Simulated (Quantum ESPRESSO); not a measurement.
# MnCoO₃: crystal structure

MnCoO₃ (space group R3̄, No. 148), with a = 4.831 Å and c = 13.704 Å. This is the relaxed structure, by PBEsol with D3(BJ) dispersion in Quantum ESPRESSO.

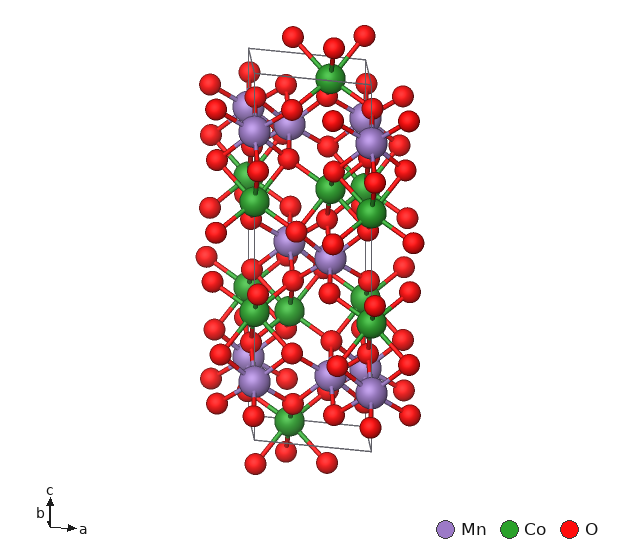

Atoms beyond the cell are drawn where they complete the neighbours of those inside.

**By how many O atoms is Mn surrounded, and in which shape?** Six O, at the corners of a distorted octahedron, 1.88–1.93 Å away.

**How many O atoms surround each Co, and how are they arranged?** Six O, at the corners of a distorted octahedron, three at 1.97 Å and three at 2.09 Å.

**And seen from O: to which atoms is it bound?** To two Co and two Mn.

The structure is taken as given: this run doesn't tell whether it is the form that the compound takes at room conditions.

Cost of the run (Quantum ESPRESSO's pw.x, cell relaxation, PBEsol+D3(BJ), spin-polarised, MnCoO3, 10 atoms, k-mesh 6×6×6, cutoff 612.3 eV): 31 min of wall time on 4 MPI ranks of Arm Neoverse V1, shared host.

[This study's Quantum ESPRESSO runs used version 7.5.]
